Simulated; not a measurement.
# AlCl3H5NSi: a spread of methods and bases, part 2 of 2

Gaussian basis; the settings change from run to run. The steps go on from the part before.

## 7. SVWN5/x2c-TZVPPall

This run has unrestricted orbitals, atoms shaken by 0.08 Å.

in.yaml reads:

```yaml
crystal:
  periodic: [false, false, false]
  atoms:
    - {symbol: Si, position_ang: [-0.086395, -1.605189, 0.695559]}
    - {symbol: N, position_ang: [0.623522, -0.075625, -0.017233]}
    - {symbol: Al, position_ang: [-0.473506, 1.285396, -0.751816]}
    - {symbol: Cl, position_ang: [-2.308222, 0.699976, -0.426113]}
    - {symbol: Cl, position_ang: [0.362928, 1.544058, -2.647362]}
    - {symbol: Cl, position_ang: [0.184831, 3.092925, 0.579377]}
    - {symbol: H, position_ang: [0.786550, -2.295441, 1.241732]}
    - {symbol: H, position_ang: [-0.852359, -2.125276, -0.547143]}
    - {symbol: H, position_ang: [-0.942187, -1.087279, 1.815821]}
    - {symbol: H, position_ang: [1.304646, 0.321524, 0.828403]}
    - {symbol: H, position_ang: [1.584372, -0.250645, -0.603604]}
basis:
  gaussian: {orbitals: x2c-TZVPPall}
magnetization: {spin_polarized: true, initial_magnetization: 0}
hamiltonian: {xc: {name: SVWN5}}
```

Command:

```bash
dft run in.yaml --threads 4 --pin off --events-out ev --progress --plain --max-ram 11315MiB
```

Log:

```text
Functional definition: SVWN5
  name "SVWN5"
  cite "Dirac, Proc. Camb. Phil. Soc. 26, 376 (1930) doi:10.1017/S0305004100016108"
  cite "Slater, Phys. Rev. 81, 385 (1951) doi:10.1103/PhysRev.81.385"
  cite "Vosko, Wilk & Nusair, Can. J. Phys. 58, 1200 (1980) doi:10.1139/p80-159"
  exchange = slater_x
  correlation = vwn5_c
1910 factors; their error is unknown
mean field evaluation 1: about -53562.4910 eV, gradient 4.8e1 eV
mean field evaluation 2: about -53537.0206 eV, gradient 8.4e1 eV
mean field evaluation 4: about -53571.3658 eV, gradient 6.6e0 eV
mean field evaluation 8: about -53571.5390 eV, gradient 1.3e-1 eV
mean field evaluation 16: about -53571.5127 eV, gradient 1.1e-4 eV
mean field -53571.51267722 eV, -1968.7167788123 hartree, gradient 2.4e-5 eV, S^2 0.000000; 0 other end points of the search recorded, 0 dependent functions left out
reference -53571.51272420 eV, -1968.7167805388 hartree; 45, 45 occupied and 266, 266 virtual orbitals, 1910 factors
Total energy: -53571.51272420 eV, -1968.7167805388 hartree
Relativity: scalar
```

Run time: 4.4 s. Hardware: 4 threads of Intel Xeon Platinum 8259CL at 2.50GHz, shared host; peak memory 0.68 GiB.

⟨S²⟩ 0.000.

## 8. PBE0/def2-SVP

This run has charge -1, multiplicity 2, atoms shaken by 0.08 Å.

in.yaml reads:

```yaml
crystal:
  periodic: [false, false, false]
  atoms:
    - {symbol: Si, position_ang: [-0.068000, -1.574520, 0.742988]}
    - {symbol: N, position_ang: [0.738415, -0.139169, 0.187674]}
    - {symbol: Al, position_ang: [-0.495189, 1.508776, -0.708049]}
    - {symbol: Cl, position_ang: [-2.458134, 0.755631, -0.502307]}
    - {symbol: Cl, position_ang: [0.331658, 1.443872, -2.837084]}
    - {symbol: Cl, position_ang: [0.208983, 3.038958, 0.396115]}
    - {symbol: H, position_ang: [0.982776, -2.383834, 1.312222]}
    - {symbol: H, position_ang: [-0.866065, -2.246418, -0.255945]}
    - {symbol: H, position_ang: [-1.045140, -1.070840, 1.711886]}
    - {symbol: H, position_ang: [1.307688, 0.456474, 0.642830]}
    - {symbol: H, position_ang: [1.342616, -0.366061, -0.681933]}
basis:
  gaussian: {orbitals: def2-SVP}
total_charge: -1
magnetization: {spin_polarized: true, initial_magnetization: 1}
hamiltonian: {xc: {name: PBE0}}
```

Launched as before.

Log:

```text
Functional definition: PBE0
  name "PBE0"
  cite "Adamo & Barone, J. Chem. Phys. 110, 6158 (1999) doi:10.1063/1.478522"
  cite "Perdew, Burke & Ernzerhof, Phys. Rev. Lett. 77, 3865 (1996) doi:10.1103/PhysRevLett.77.3865"
  parent pbe
  parameter a = 0.25
  parameter kappa = 0.804
  parameter beta = 0.06672455060314922
  exchange = (1 - a)*pbe_x(kappa = kappa, mu = beta*pi^2/3) + a*exact_x
  correlation = pbe_c(beta = beta)
1201 factors; integrals over basis functions are off by at most 1.0e-3 eV
mean field evaluation 1: about -53578.3467 eV, gradient 2.5e1 eV
mean field evaluation 2: about -53573.0556 eV, gradient 4.0e1 eV
mean field evaluation 4: about -53581.3995 eV, gradient 9.9e-1 eV
mean field evaluation 8: about -53581.5506 eV, gradient 2.3e-1 eV
mean field evaluation 16: about -53581.5513 eV, gradient 3.0e-3 eV
mean field evaluation 32: about -53580.9100 eV, gradient 1.6e0 eV
mean field -53581.55132711 eV, -1969.0856923912 hartree, gradient 3.6e-5 eV, S^2 0.751996; 3 other end points of the search recorded, 0 dependent functions left out
reference -53581.55136502 eV, -1969.0856937847 hartree; 46, 45 occupied and 83, 84 virtual orbitals, 1201 factors
Total energy: -53581.55136502 eV, -1969.0856937847 hartree
```

It took 6.5 s on 4 threads of Intel Xeon Platinum 8259CL at 2.50GHz, shared host.

⟨S²⟩ 0.752.

## 9. B97/def2-SVP

This run has high accuracy.

in.yaml reads:

```yaml
crystal:
  periodic: [false, false, false]
  atoms:
    - {symbol: Si, position_ang: [-0.144444, -1.462866, 0.727619]}
    - {symbol: N, position_ang: [0.722875, -0.028088, 0.048018]}
    - {symbol: Al, position_ang: [-0.371869, 1.444418, -0.745809]}
    - {symbol: Cl, position_ang: [-2.362140, 0.762116, -0.525518]}
    - {symbol: Cl, position_ang: [0.365928, 1.476172, -2.727062]}
    - {symbol: Cl, position_ang: [0.176015, 3.069077, 0.491537]}
    - {symbol: H, position_ang: [0.900794, -2.378623, 1.248720]}
    - {symbol: H, position_ang: [-0.878790, -2.087615, -0.386852]}
    - {symbol: H, position_ang: [-0.999627, -0.968872, 1.821367]}
    - {symbol: H, position_ang: [1.292416, 0.424845, 0.761775]}
    - {symbol: H, position_ang: [1.364243, -0.307463, -0.693295]}
basis:
  gaussian: {orbitals: def2-SVP}
hamiltonian: {xc: {name: B97}}
accuracy: high
output: {forces: true}
```

The command is unchanged.

Log:

```text
Functional definition: B97
  name "B97"
  cite "Becke, J. Chem. Phys. 107, 8554 (1997) doi:10.1063/1.475007"
  parameter cx = 0.1943
  parameter cx0 = 0.8094
  parameter cx1 = 0.5073
  parameter cx2 = 0.7481
  parameter css0 = 0.1737
  parameter css1 = 2.3487
  parameter css2 = -2.4868
  parameter cos0 = 0.9454
  parameter cos1 = 0.7471
  parameter cos2 = -4.5961
  exchange = spin_sum(e_x_unif_s*poly(b97_u_x, cx0, cx1, cx2)) + cx*exact_x
  correlation = spin_sum(e_c_pw_same_spin*poly(b97_u_same, css0, css1, css2))
      + integral(e_c_pw_opposite_spin*poly(b97_u_opposite, cos0, cos1, cos2))
2790 factors; integrals over basis functions are off by at most 9.0e-9 eV
mean field evaluation 1: about -53592.3390 eV, gradient 4.6e1 eV
mean field evaluation 2: about -53589.3485 eV, gradient 5.8e1 eV
mean field evaluation 4: about -53596.5056 eV, gradient 1.7e0 eV
mean field evaluation 8: about -53596.6771 eV, gradient 1.4e-1 eV
mean field evaluation 16: about -53596.6771 eV, gradient 2.2e-5 eV
mean field -53596.67712976 eV, -1969.6415553860 hartree, gradient 1.9e-8 eV, S^2 0.000000; 0 other end points of the search recorded, 0 dependent functions left out
the calculation of the forces begins
reference -53596.67713229 eV, -1969.6415554791 hartree; 45, 45 occupied and 84, 84 virtual orbitals, 2790 factors
Total energy: -53596.67713229 eV, -1969.6415554791 hartree
Atom 0 at    -0.144444    -1.462866     0.727619 Å, force    -0.204052    -0.346001     0.162657 eV/Å
Atom 1 at     0.722875    -0.028088     0.048018 Å, force    -0.071474     0.086691    -0.047437 eV/Å
Atom 2 at    -0.371869     1.444418    -0.745809 Å, force    -0.009562     0.099788    -0.050052 eV/Å
Atom 3 at    -2.362140     0.762116    -0.525518 Å, force    -0.394525    -0.113446     0.032766 eV/Å
Atom 4 at     0.365928     1.476172    -2.727062 Å, force     0.143431     0.010882    -0.367289 eV/Å
Atom 5 at     0.176015     3.069077     0.491537 Å, force     0.108819     0.304882     0.225464 eV/Å
Atom 6 at     0.900794    -2.378623     1.248720 Å, force     0.085153    -0.084113     0.047439 eV/Å
Atom 7 at    -0.878790    -2.087615    -0.386852 Å, force    -0.050725    -0.082204    -0.084529 eV/Å
Atom 8 at    -0.999627    -0.968872     1.821367 Å, force    -0.061428     0.017513     0.111414 eV/Å
Atom 9 at     1.292416     0.424845     0.761775 Å, force     0.214858     0.174202     0.226061 eV/Å
Atom 10 at     1.364243    -0.307463    -0.693295 Å, force     0.239505    -0.068194    -0.256495 eV/Å
Dipole moment:     0.629642    -0.995717     0.530887 e Å
```

Wall time 19 s (4 threads of Intel Xeon Platinum 8259CL at 2.50GHz, shared host); peak memory 1 GiB.

Largest force 0.433 eV/Å, dipole 6.21 D.

## 10. r2SCAN0/cc-pVTZ-DK

Set apart from the defaults: D4 dispersion, the search for lower states set to light.

Edit in.yaml of step 9 so:

```diff
@@ -15,5 +15,5 @@
 basis:
-  gaussian: {orbitals: def2-SVP}
-hamiltonian: {xc: {name: B97}}
-accuracy: high
+  gaussian: {orbitals: cc-pVTZ-DK}
+hamiltonian: {xc: {name: r2SCAN0}, dispersion: d4}
+scf: {lower_state_search: light}
 output: {forces: true}
```

The command is unchanged.

Log:

```text
Functional definition: r2SCAN0
  name "r2SCAN0"
  cite "Bursch, Neugebauer, Ehlert & Grimme, J. Chem. Phys. 156, 134105 (2022) doi:10.1063/5.0086040"
  cite "Furness, Kaplan, Ning, Perdew & Sun, J. Phys. Chem. Lett. 11, 8208 (2020) doi:10.1021/acs.jpclett.0c02405"
  cite "Furness, Kaplan, Ning, Perdew & Sun, J. Phys. Chem. Lett. 11, 9248 (2020) doi:10.1021/acs.jpclett.0c03077"
  parent r2scan
  parameter a = 0.25
  parameter k0 = 0.174
  parameter k1 = 0.065
  parameter a1 = 4.9479
  exchange = (1 - a)*r2scan_x(k0 = k0, k1 = k1, a1 = a1) + a*exact_x
  correlation = r2scan_c
1968 factors; their error is unknown
mean field evaluation 1: about -53759.6204 eV, gradient 4.8e1 eV
mean field evaluation 2: about -53757.9645 eV, gradient 5.4e1 eV
mean field evaluation 4: about -53763.7741 eV, gradient 1.9e0 eV
mean field evaluation 8: about -53763.7769 eV, gradient 1.9e-2 eV
mean field evaluation 16: about -53764.0900 eV, gradient 4.3e-5 eV
mean field -53764.08996984 eV, -1975.7938637826 hartree, gradient 4.3e-5 eV, S^2 0.000000; 0 other end points of the search recorded, 0 dependent functions left out
the calculation of the forces begins
reference -53764.08998072 eV, -1975.7938641824 hartree; 45, 45 occupied and 225, 225 virtual orbitals, 1968 factors
Total energy: -53764.21040734 eV, -1975.7982897792 hartree
Relativity: scalar
Atom 0 at    -0.144444    -1.462866     0.727619 Å, force     0.011262    -0.057122     0.029378 eV/Å
Atom 1 at     0.722875    -0.028088     0.048018 Å, force     0.156717     0.068326    -0.027133 eV/Å
Atom 2 at    -0.371869     1.444418    -0.745809 Å, force     0.041469    -0.044913     0.024626 eV/Å
Atom 3 at    -2.362140     0.762116    -0.525518 Å, force    -0.009672     0.007653    -0.004589 eV/Å
Atom 4 at     0.365928     1.476172    -2.727062 Å, force    -0.000576     0.003551    -0.005128 eV/Å
Atom 5 at     0.176015     3.069077     0.491537 Å, force    -0.000874     0.006357     0.000629 eV/Å
Atom 6 at     0.900794    -2.378623     1.248720 Å, force    -0.068229     0.060806    -0.034426 eV/Å
Atom 7 at    -0.878790    -2.087615    -0.386852 Å, force     0.046997     0.045179     0.074247 eV/Å
Atom 8 at    -0.999627    -0.968872     1.821367 Å, force     0.055105    -0.030434    -0.075924 eV/Å
Atom 9 at     1.292416     0.424845     0.761775 Å, force    -0.107465    -0.117813    -0.166079 eV/Å
Atom 10 at     1.364243    -0.307463    -0.693295 Å, force    -0.124734     0.058408     0.184397 eV/Å
Dipole moment:     0.613455    -0.997943     0.531171 e Å
```

Wall time 12 s (4 threads of Intel Xeon Platinum 8259CL at 2.50GHz, shared host); peak memory 1.3 GiB.

Largest force 0.230 eV/Å, dipole 6.18 D.

## 11. All runs side by side

| level | charge | multiplicity | geometry | functions | energy (eV) | time |
| --- | --- | --- | --- | --- | --- | --- |
| wPBEh/pcseg-2 | 0 | 1 | relaxed | 270 | -53606.732 | 8.5 s |
| B3LYP/def2-SVP | 0 | 3 | relaxed | 129 | -53599.255 | 28 s |
| RPBE/pcseg-2 | 0 | 1 | relaxed | 270 | -53620.580 | 23 s |
| RPBE/def2-TZVPD | 0 | 1 | relaxed | 306 | -53618.495 | 3.9 s |
| RPBE/6-31G | 0 | 1 | shaken | 84 | -53609.754 | 6.5 s |
| SVWN5/x2c-TZVPPall | 0 | 1 | shaken | 311 | -53571.513 | 4.4 s |
| PBE0/def2-SVP | -1 | 2 | shaken | 129 | -53581.551 | 6.5 s |
| B97/def2-SVP | 0 | 1 | relaxed | 129 | -53596.677 | 19 s |
| r2SCAN0/cc-pVTZ-DK | 0 | 1 | relaxed | 270 | -53764.210 | 12 s |

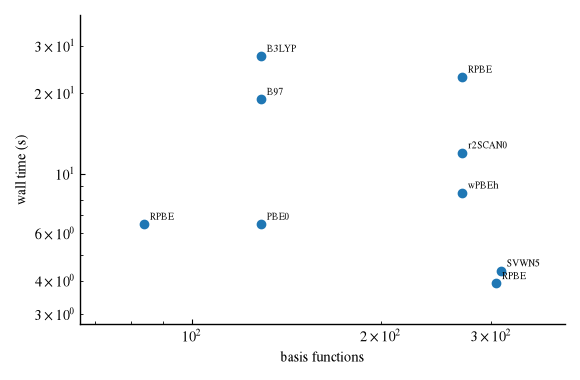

Wall time against the number of basis functions (shared host).

## 12. Summary of results

What follows sums up all 2 parts.

```
                                         quantity                   value
                                             runs                       9
                                         quickest  RPBE/def2-TZVPD, 3.9 s
                                          slowest    B3LYP/def2-SVP, 28 s
spread of total energies, same state and geometry                167.5 eV
                  dipole, same state and geometry          6.18 to 6.43 D
```

In words: B3LYP/def2-SVP took 7 times as long as RPBE/def2-TZVPD. The jobs differ in tasks and options as well as level. Total energies at one charge and spin differ by 168 eV between levels, so only differences within one level mean anything. Some of these runs are scalar-relativistic and others not, which shifts the totals of all-electron atoms past neon by several eV an atom and more; core potentials, where a basis has them, take the core out of the total altogether. At the PBE0-D4/def2-TZVP geometry and in the same state, the sound runs without point charges leave forces up to 0.43 eV/Å (B97/def2-SVP), against 3.6 eV/Å where the atoms were moved. At that geometry and state the dipole changes by 4 % between the lowest and highest value.
